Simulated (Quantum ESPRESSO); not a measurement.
# TiGe$_{2}$: band-structure run (part 1 of 3)

System: TiGe$_{2}$ (6 atoms in the cell).
Method: Kohn-Sham DFT of a periodic cell, r2SCAN, SG15 PBE 1.2, no spin polarisation (Quantum ESPRESSO 7.5).

The structure derives from an entry of the Crystallography Open Database.

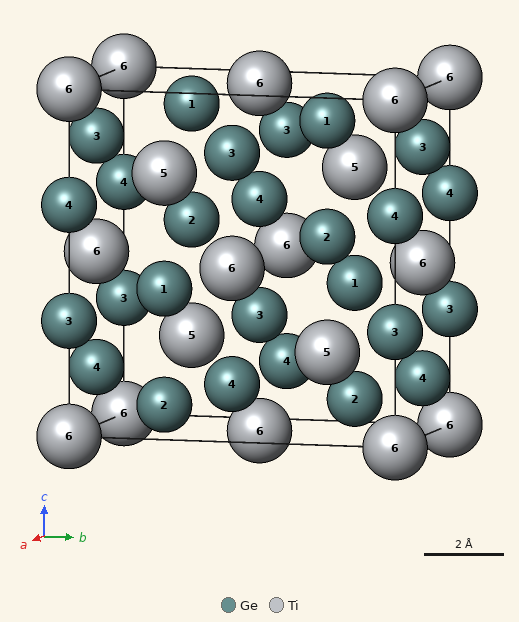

*The input geometry (spheres-only view of the cell 4 times as large as that of the calculation, set on its symmetry axes, seen slightly off an axis; atoms are numbered from 1 in the order of the input). An atom can appear more than once, as a periodic image.*

### Input file
```
&CONTROL
  calculation = 'scf'
  prefix = 'pwscf'
  outdir = './tmp'
  pseudo_dir = './pseudo'
  tprnfor = .true.
  tstress = .true.
  disk_io = 'low'
/
&SYSTEM
  ibrav = 0
  celldm(1) = 8
  nat = 6
  ntyp = 2
  ecutwfc = 70
  nbnd = 52
  input_dft = 'r2scan'
  occupations = 'smearing'
  smearing = 'fd'
  degauss = 0.00367493
  nosym = .true.
/
&ELECTRONS
  conv_thr = 1d-08
  electron_maxstep = 120
  mixing_beta = 0.5
/
ATOMIC_SPECIES
Ge    72.6300 Ge_ONCV_PBE-1.2.upf
Ti    47.8670 Ti_ONCV_PBE-1.2.upf
CELL_PARAMETERS alat
  0.0000000000000   1.0150191446896   1.0469082730427
  0.5940826504292   0.0000000000000   1.0469082730427
  0.5940826504292   1.0150191446896   0.0000000000000
ATOMIC_POSITIONS crystal
Ge     0.9170000000    0.9170000000    0.5830000000
Ge     0.5830000000    0.5830000000    0.9170000000
Ge     0.3330000000    0.3330000000    0.6670000000
Ge     0.6670000000    0.6670000000    0.3330000000
Ti     0.2500000000    0.2500000000    0.2500000000
Ti     0.0000000000    0.0000000000    0.0000000000
K_POINTS automatic
4 4 4 0 0 0
```

### File bands.in
```
&CONTROL
  calculation = 'bands'
  prefix = 'pwscf'
  outdir = './tmp'
  pseudo_dir = './pseudo'
  disk_io = 'low'
  verbosity = 'high'
/
&SYSTEM
  ibrav = 0
  celldm(1) = 8
  nat = 6
  ntyp = 2
  ecutwfc = 70
  nbnd = 52
  input_dft = 'r2scan'
  occupations = 'smearing'
  smearing = 'fd'
  degauss = 0.00367493
  nosym = .true.
/
&ELECTRONS
  conv_thr = 1d-08
  electron_maxstep = 120
  mixing_beta = 0.5
  diago_full_acc = .true.
  startingwfc = 'random'
/
ATOMIC_SPECIES
Ge    72.6300 Ge_ONCV_PBE-1.2.upf
Ti    47.8670 Ti_ONCV_PBE-1.2.upf
CELL_PARAMETERS alat
  0.0000000000000   1.0150191446896   1.0469082730427
  0.5940826504292   0.0000000000000   1.0469082730427
  0.5940826504292   1.0150191446896   0.0000000000000
ATOMIC_POSITIONS crystal
Ge     0.9170000000    0.9170000000    0.5830000000
Ge     0.5830000000    0.5830000000    0.9170000000
Ge     0.3330000000    0.3330000000    0.6670000000
Ge     0.6670000000    0.6670000000    0.3330000000
Ti     0.2500000000    0.2500000000    0.2500000000
Ti     0.0000000000    0.0000000000    0.0000000000
K_POINTS crystal
60
 0.0000000000  0.0000000000  0.0000000000 1
 0.1000000000  0.0000000000  0.1000000000 1
 0.2000000000  0.0000000000  0.2000000000 1
 0.3000000000  0.0000000000  0.3000000000 1
 0.4000000000  0.0000000000  0.4000000000 1
 0.5000000000  0.0000000000  0.5000000000 1
 0.6250000000  0.1250000000  0.5000000000 1
 0.7500000000  0.2500000000  0.5000000000 1
 0.8750000000  0.3750000000  0.5000000000 1
 1.0000000000  0.5000000000  0.5000000000 1
 0.9000000000  0.5000000000  0.4000000000 1
 0.8000000000  0.5000000000  0.3000000000 1
 0.7000000000  0.5000000000  0.2000000000 1
 0.6000000000  0.5000000000  0.1000000000 1
 0.5000000000  0.5000000000  0.0000000000 1
 0.4000000000  0.4000000000  0.0000000000 1
 0.3000000000  0.3000000000  0.0000000000 1
 0.2000000000  0.2000000000  0.0000000000 1
 0.1000000000  0.1000000000  0.0000000000 1
 0.0000000000  0.0000000000  0.0000000000 1
 0.0000000000  0.0520181899  0.0520181899 1
 0.0000000000  0.1040363798  0.1040363798 1
 0.0000000000  0.1560545697  0.1560545697 1
 0.0000000000  0.2080727596  0.2080727596 1
 0.0000000000  0.2600909495  0.2600909495 1
 0.0000000000  0.3121091394  0.3121091394 1
 0.0000000000  0.3641273293  0.3641273293 1
 0.0000000000  0.4161455193  0.4161455193 1
 0.0833333333  0.3875982859  0.4709316192 1
 0.1666666667  0.3590510525  0.5257177192 1
 0.2500000000  0.3305038191  0.5805038191 1
 0.3333333333  0.3019565858  0.6352899191 1
 0.4166666667  0.2734093524  0.6900760191 1
 0.5000000000  0.2448621190  0.7448621190 1
 0.5000000000  0.1836465893  0.6836465893 1
 0.5000000000  0.1224310595  0.6224310595 1
 0.5000000000  0.0612155298  0.5612155298 1
 0.5000000000  0.0000000000  0.5000000000 1
 1.0000000000  0.5000000000  0.5000000000 1
 1.0000000000  0.5838544807  0.5838544807 1
 0.0000000000  0.4161455193  0.4161455193 1
 0.0833333333  0.4726442462  0.3893109129 1
 0.1666666667  0.5291429732  0.3624763065 1
 0.2500000000  0.5856417001  0.3356417001 1
 0.3333333333  0.6421404271  0.3088070937 1
 0.4166666667  0.6986391540  0.2819724874 1
 0.5000000000  0.7551378810  0.2551378810 1
 0.5000000000  0.7041103048  0.2041103048 1
 0.5000000000  0.6530827286  0.1530827286 1
 0.5000000000  0.6020551524  0.1020551524 1
 0.5000000000  0.5510275762  0.0510275762 1
 0.5000000000  0.5000000000  0.0000000000 1
 0.5000000000  0.5000000000  0.5000000000 1
 0.4285714286  0.4285714286  0.4285714286 1
 0.3571428571  0.3571428571  0.3571428571 1
 0.2857142857  0.2857142857  0.2857142857 1
 0.2142857143  0.2142857143  0.2142857143 1
 0.1428571429  0.1428571429  0.1428571429 1
 0.0714285714  0.0714285714  0.0714285714 1
 0.0000000000  0.0000000000  0.0000000000 1
```

Run on 2 threads of Intel Xeon @ 2.50GHz (Skylake/Cascade Lake), 32 GiB of memory available, shared host.

Command:
```bash
OMP_NUM_THREADS=1 mpirun -n 2 pw.x -nk 2 -in pw.in > pw.out
OMP_NUM_THREADS=1 mpirun -n 2 pw.x -nk 2 -in bands.in > bands.out
```

### What the program printed
```
This program is part of the open-source Quantum ESPRESSO suite
     for quantum simulation of materials; please cite
         "P. Giannozzi et al., J. Phys.:Condens. Matter 21 395502 (2009);
         "P. Giannozzi et al., J. Phys.:Condens. Matter 29 465901 (2017);
         "P. Giannozzi et al., J. Chem. Phys. 152 154105 (2020);
          URL
     in publications or presentations arising from this work. More details at

     IMPORTANT: XC functional enforced from input :
     Exchange-correlation= R2SCAN
                           (   0   0   0   0   0 497 498)
     Any further DFT definition will be discarded
     Please, verify this is what you really want

     K-points division:     npool     =       2
     Subspace diagonalization in iterative solution of the eigenvalue problem:
     a serial algorithm will be used

     G-vector sticks info
     --------------------
     sticks:   dense  smooth     PW     G-vecs:    dense   smooth      PW
     Sum        1955    1955    591                51131    51131    8475

     Using Slab Decomposition

     bravais-lattice index     =            0
     lattice parameter (alat)  =       8.0000  a.u.
     unit-cell volume          =     646.4422 (a.u.)^3
     number of atoms/cell      =            6
     number of atomic types    =            2
     number of electrons       =        80.00
     number of Kohn-Sham states=           52
     kinetic-energy cutoff     =      70.0000  Ry
     charge density cutoff     =     280.0000  Ry
     scf convergence threshold =      1.0E-08
     mixing beta               =       0.5000
     number of iterations used =            8  plain     mixing
     Exchange-correlation= R2SCAN
                           (   0   0   0   0   0 497 498)

     celldm(1)=   8.000000  celldm(2)=   0.000000  celldm(3)=   0.000000
     celldm(4)=   0.000000  celldm(5)=   0.000000  celldm(6)=   0.000000

     crystal axes: (cart. coord. in units of alat)
               a(1) = (   0.000000   1.015019   1.046908 )
               a(2) = (   0.594083   0.000000   1.046908 )
               a(3) = (   0.594083   1.015019   0.000000 )

     reciprocal axes: (cart. coord. in units 2 pi/alat)
               b(1) = ( -0.841634  0.492602  0.477597 )
               b(2) = (  0.841634 -0.492602  0.477597 )
               b(3) = (  0.841634  0.492602 -0.477597 )

     PseudoPot. # 1 for Ge read from file:
     Ge_ONCV_PBE-1.2.upf
     Pseudo is Norm-conserving, Zval = 14.0
     Generated using ONCVPSP code by D. R. Hamann
     Using radial grid of  602 points,  6 beta functions with:
                l(1) =   0
                l(2) =   0
                l(3) =   1
                l(4) =   1
                l(5) =   2
                l(6) =   2

     PseudoPot. # 2 for Ti read from file:
     Ti_ONCV_PBE-1.2.upf
     Pseudo is Norm-conserving, Zval = 12.0
     Generated using ONCVPSP code by D. R. Hamann
     Using radial grid of  602 points,  6 beta functions with:
                l(1) =   0
                l(2) =   0
                l(3) =   1
                l(4) =   1
                l(5) =   2
                l(6) =   2

     atomic species   valence    mass     pseudopotential
     Ge               14.00    72.63000     Ge( 1.00)
     Ti               12.00    47.86700     Ti( 1.00)

     No symmetry found

   Cartesian axes

     site n.     atom                  positions (alat units)
         1        Ge     tau(   1) = (   0.8911240   1.5225287   1.9200298  )
         2        Ge     tau(   2) = (   0.8911240   1.5225287   1.2206950  )
         3        Ge     tau(   3) = (   0.5940827   1.0150191   0.6972409  )
         4        Ge     tau(   4) = (   0.5940827   1.0150191   1.3965756  )
         5        Ti     tau(   5) = (   0.2970413   0.5075096   0.5234541  )
         6        Ti     tau(   6) = (   0.0000000   0.0000000   0.0000000  )

     number of k points=    36  Fermi-Dirac smearing, width (Ry)=  0.0037
                       cart. coord. in units 2pi/alat
        k(    1) = (   0.0000000   0.0000000   0.0000000), wk =   0.0312500
        k(    2) = (   0.2104084   0.1231504  -0.1193992), wk =   0.0625000
        k(    3) = (  -0.4208169  -0.2463008   0.2387984), wk =   0.0312500
        k(    4) = (   0.2104084  -0.1231504   0.1193992), wk =   0.0625000
        k(    5) = (   0.4208169   0.0000000   0.0000000), wk =   0.0625000
        k(    6) = (  -0.2104084  -0.3694512   0.3581976), wk =   0.0625000
        k(    7) = (   0.0000000  -0.2463008   0.2387984), wk =   0.0625000
        k(    8) = (  -0.4208169   0.2463008  -0.2387984), wk =   0.0312500
        k(    9) = (  -0.2104084   0.3694512  -0.3581976), wk =   0.0625000
        k(   10) = (  -0.8416337   0.0000000   0.0000000), wk =   0.0312500
        k(   11) = (  -0.2104084   0.1231504   0.1193992), wk =   0.0625000
        k(   12) = (   0.0000000   0.2463008   0.0000000), wk =   0.0625000
        k(   13) = (  -0.6312253  -0.1231504   0.3581976), wk =   0.0625000
        k(   14) = (  -0.4208169   0.0000000   0.2387984), wk =   0.0625000
        k(   15) = (   0.0000000   0.0000000   0.2387984), wk =   0.0625000
        k(   16) = (   0.2104084   0.1231504   0.1193992), wk =   0.0625000
        k(   17) = (  -0.4208169  -0.2463008   0.4775968), wk =   0.0625000
        k(   18) = (  -0.2104084  -0.1231504   0.3581976), wk =   0.0625000
        k(   19) = (  -0.6312253   0.3694512  -0.1193992), wk =   0.0625000
        k(   20) = (  -0.4208169   0.4926015  -0.2387984), wk =   0.0625000
        k(   21) = (  -1.0520422   0.1231504   0.1193992), wk =   0.0625000
        k(   22) = (  -0.8416337   0.2463008   0.0000000), wk =   0.0625000
        k(   23) = (  -0.4208169   0.2463008   0.0000000), wk =   0.0625000
        k(   24) = (  -0.2104084   0.3694512  -0.1193992), wk =   0.0625000
        k(   25) = (  -0.8416337   0.0000000   0.2387984), wk =   0.0625000
        k(   26) = (  -0.6312253   0.1231504   0.1193992), wk =   0.0625000
        k(   27) = (   0.4208169  -0.2463008  -0.2387984), wk =   0.0312500
        k(   28) = (   0.6312253  -0.1231504  -0.3581976), wk =   0.0625000
        k(   29) = (   0.0000000  -0.4926015   0.0000000), wk =   0.0312500
        k(   30) = (   0.6312253  -0.3694512  -0.1193992), wk =   0.0625000
        k(   31) = (   0.8416337  -0.2463008  -0.2387984), wk =   0.0625000
        k(   32) = (   0.2104084  -0.6157519   0.1193992), wk =   0.0625000
        k(   33) = (   0.4208169  -0.4926015   0.0000000), wk =   0.0625000
        k(   34) = (   0.0000000   0.0000000  -0.4775968), wk =   0.0312500
        k(   35) = (   0.2104084   0.1231504  -0.5969960), wk =   0.0625000
        k(   36) = (  -0.4208169  -0.2463008  -0.2387984), wk =   0.0312500

     Dense  grid:    51131 G-vectors     FFT dimensions: (  64,  54,  54)

     WARNING: libxc functional with ID  497 depends
      on external parameters: check the user_guide of
      QE if you need to modify them or to check their
      default values.

     WARNING: libxc functional with ID  498 depends
      on external parameters: check the user_guide of
      QE if you need to modify them or to check their
      default values.

     Initial potential from superposition of free atoms

     starting charge      79.5653, renormalised to      80.0000
     Starting wfcs are random

     Self-consistent Calculation

     iteration #  1     ecut=    70.00 Ry     beta= 0.50
     Davidson diagonalization with overlap
     ethr =  1.00E-02,  avg # of iterations = 11.7

     total energy              =    -793.06012988 Ry
     estimated scf accuracy    <     214.16433199 Ry

     iteration #  2     ecut=    70.00 Ry     beta= 0.50
     Davidson diagonalization with overlap
     ethr =  1.00E-02,  avg # of iterations =  1.0

     total energy              =    -793.59530144 Ry
     estimated scf accuracy    <      60.84086757 Ry

     iteration #  3     ecut=    70.00 Ry     beta= 0.50
     Davidson diagonalization with overlap
     ethr =  1.00E-02,  avg # of iterations =  1.0

     total energy              =    -793.48319149 Ry
     estimated scf accuracy    <       2.54584595 Ry

     iteration #  4     ecut=    70.00 Ry     beta= 0.50
     Davidson diagonalization with overlap
     ethr =  3.18E-03,  avg # of iterations =  1.5

     total energy              =    -793.68309367 Ry
     estimated scf accuracy    <       0.13699802 Ry

     iteration #  5     ecut=    70.00 Ry     beta= 0.50
     Davidson diagonalization with overlap
     ethr =  1.71E-04,  avg # of iterations =  2.1

     total energy              =    -793.69176769 Ry
     estimated scf accuracy    <       0.04343827 Ry

     iteration #  6     ecut=    70.00 Ry     beta= 0.50
     Davidson diagonalization with overlap
     ethr =  5.43E-05,  avg # of iterations =  2.9

     total energy              =    -793.69437236 Ry
     estimated scf accuracy    <       0.01205988 Ry

     iteration #  7     ecut=    70.00 Ry     beta= 0.50
     Davidson diagonalization with overlap
     ethr =  1.51E-05,  avg # of iterations =  5.2

     total energy              =    -793.69476943 Ry
     estimated scf accuracy    <       0.00118104 Ry

     iteration #  8     ecut=    70.00 Ry     beta= 0.50
     Davidson diagonalization with overlap
     ethr =  1.48E-06,  avg # of iterations =  4.4

     total energy              =    -793.69482829 Ry
     estimated scf accuracy    <       0.00002456 Ry

     iteration #  9     ecut=    70.00 Ry     beta= 0.50
     Davidson diagonalization with overlap
     ethr =  3.07E-08,  avg # of iterations =  3.4

     total energy              =    -793.69483048 Ry
     estimated scf accuracy    <       0.00000524 Ry

     iteration # 10     ecut=    70.00 Ry     beta= 0.50
     Davidson diagonalization with overlap
     ethr =  6.56E-09,  avg # of iterations =  1.7

     total energy              =    -793.69483071 Ry
     estimated scf accuracy    <       0.00000013 Ry

     iteration # 11     ecut=    70.00 Ry     beta= 0.50
     Davidson diagonalization with overlap
     ethr =  1.64E-10,  avg # of iterations =  4.6

     total energy              =    -793.69483074 Ry
     estimated scf accuracy    <       0.00000003 Ry

     iteration # 12     ecut=    70.00 Ry     beta= 0.50
     Davidson diagonalization with overlap
     ethr =  3.75E-11,  avg # of iterations =  1.6

     End of self-consistent calculation

          k = 0.0000 0.0000 0.0000 (  6403 PWs)   bands (ev):

   -43.6335 -43.6177 -18.7682 -18.7074 -18.6964 -18.6920 -18.6902 -18.6180
    -8.2343  -8.2105  -8.1585  -8.1286  -8.1086  -8.0983  -8.0813  -8.0748
    -8.0717  -8.0435  -8.0376  -8.0198  -8.0173  -8.0167  -8.0146  -8.0015
    -7.9852  -7.9836  -7.9802  -7.9283   2.5469   8.1787   8.3533  10.6225
    10.9199  11.5058  12.3215  13.5298  13.7311  14.1005  14.2288  14.3188
    15.1243  17.9808  18.3951  18.7257  18.8967  19.4048  19.4170  19.4711
    19.5518  19.6939  20.5964  20.7647

          k = 0.2104 0.1232-0.1194 (  6407 PWs)   bands (ev):

   -43.6317 -43.6193 -18.7635 -18.7188 -18.7075 -18.6928 -18.6711 -18.6236
    -8.2326  -8.2179  -8.1566  -8.1321  -8.1228  -8.1078  -8.0807  -8.0722
    -8.0634  -8.0476  -8.0357  -8.0228  -8.0165  -8.0137  -8.0032  -7.9997
    -7.9864  -7.9772  -7.9641  -7.9378   3.1535   7.2462   7.6952   9.3229
    11.2742  11.8717  12.7271  13.1690  14.0482  14.7110  14.8354  14.9658
    15.8433  17.4145  18.3372  18.3797  18.5900  18.7033  19.1517  19.4882
    20.3194  20.6573  21.4697  21.8037

          k =-0.4208-0.2463 0.2388 (  6380 PWs)   bands (ev):

   -43.6294 -43.6215 -18.7580 -18.7316 -18.7103 -18.6908 -18.6621 -18.6297
    -8.2214  -8.2095  -8.2006  -8.1410  -8.1210  -8.1081  -8.0727  -8.0712
    -8.0578  -8.0501  -8.0387  -8.0219  -8.0141  -8.0073  -7.9965  -7.9855
    -7.9825  -7.9725  -7.9706  -7.9433   4.3937   5.6259   7.0612   9.1386
    10.8857  11.3152  13.3665  13.4038  14.2596  14.9549  16.0014  16.4106
    16.8042  17.5235  17.7256  18.1067  18.2619  18.2666  18.8419  20.0424
    20.2482  20.8605  21.9102  21.9708

          k = 0.2104-0.1232 0.1194 (  6407 PWs)   bands (ev):

   -43.6317 -43.6193 -18.7635 -18.7188 -18.7078 -18.6925 -18.6710 -18.6237
    -8.2325  -8.2179  -8.1566  -8.1320  -8.1229  -8.1078  -8.0807  -8.0722
    -8.0634  -8.0476  -8.0357  -8.0228  -8.0166  -8.0137  -8.0032  -7.9997
    -7.9864  -7.9772  -7.9641  -7.9378   3.1535   7.2462   7.6952   9.3229
    11.2742  11.8717  12.7271  13.1690  14.0481  14.7110  14.8353  14.9658
    15.8433  17.4146  18.3372  18.3797  18.5900  18.7033  19.1517  19.4881
    20.3194  20.6574  21.4696  21.8038

          k = 0.4208 0.0000 0.0000 (  6415 PWs)   bands (ev):

   -43.6310 -43.6199 -18.7647 -18.7305 -18.7063 -18.7022 -18.6556 -18.6231
    -8.2328  -8.2223  -8.1711  -8.1414  -8.1042  -8.1022  -8.0994  -8.0740
    -8.0500  -8.0456  -8.0342  -8.0340  -8.0119  -8.0092  -8.0091  -7.9866
    -7.9819  -7.9726  -7.9557  -7.9484   3.9230   6.7551   7.3227   8.4080
    10.6873  10.8042  13.0537  13.1481  14.4380  15.8692  15.8993  16.6393
    16.8443  17.4050  17.4998  17.6783  18.2951  18.3436  18.9119  20.0585
    20.7470  21.2123  21.7726  22.3566

          k =-0.2104-0.3695 0.3582 (  6393 PWs)   bands (ev):

   -43.6282 -43.6227 -18.7588 -18.7427 -18.7064 -18.7000 -18.6473 -18.6303
    -8.2298  -8.2068  -8.2020  -8.1395  -8.1216  -8.1066  -8.0709  -8.0577
    -8.0543  -8.0495  -8.0454  -8.0247  -8.0153  -8.0015  -7.9896  -7.9844
    -7.9802  -7.9792  -7.9716  -7.9507   4.8299   5.9893   6.4005   8.2211
    10.6744  11.7324  13.3742  13.5886  14.5707  15.3638  15.8071  16.6485
    16.8065  17.1492  17.7351  18.0852  18.2587  18.6292  19.3240  19.8707
    19.9281  20.7775  21.6013  21.8434

          k = 0.0000-0.2463 0.2388 (  6393 PWs)   bands (ev):

   -43.6294 -43.6215 -18.7582 -18.7315 -18.7066 -18.6933 -18.6608 -18.6303
    -8.2409  -8.2131  -8.1544  -8.1302  -8.1291  -8.1023  -8.0839  -8.0766
    -8.0508  -8.0483  -8.0412  -8.0179  -8.0163  -8.0124  -7.9981  -7.9935
    -7.9895  -7.9802  -7.9626  -7.9439   3.5356   6.6372   7.2769   9.1214
    12.0355  12.3306  12.5136  13.2133  14.0757  14.5615  14.8702  15.4095
    15.8602  17.0628  18.0325  18.4915  18.5029  18.8070  19.0696  19.6027
    20.6115  20.7224  21.2925  22.2580

          k =-0.4208 0.2463-0.2388 (  6380 PWs)   bands (ev):

   -43.6294 -43.6215 -18.7578 -18.7318 -18.7106 -18.6905 -18.6620 -18.6298
    -8.2214  -8.2095  -8.2006  -8.1411  -8.1210  -8.1081  -8.0727  -8.0712
    -8.0578  -8.0501  -8.0387  -8.0219  -8.0141  -8.0073  -7.9965  -7.9855
    -7.9825  -7.9725  -7.9707  -7.9433   4.3937   5.6259   7.0612   9.1386
    10.8857  11.3151  13.3664  13.4038  14.2596  14.9549  16.0014  16.4106
    16.8043  17.5235  17.7256  18.1067  18.2619  18.2666  18.8420  20.0424
    20.2482  20.8604  21.9103  21.9709

          k =-0.2104 0.3695-0.3582 (  6393 PWs)   bands (ev):
```

Timing: the r2SCAN band structure behind this (6 atoms in its input) needed 41 min (wall time) on 2 MPI ranks of Intel Xeon Platinum 8259CL (Skylake/Cascade Lake). The machine was shared, so the time is rough.
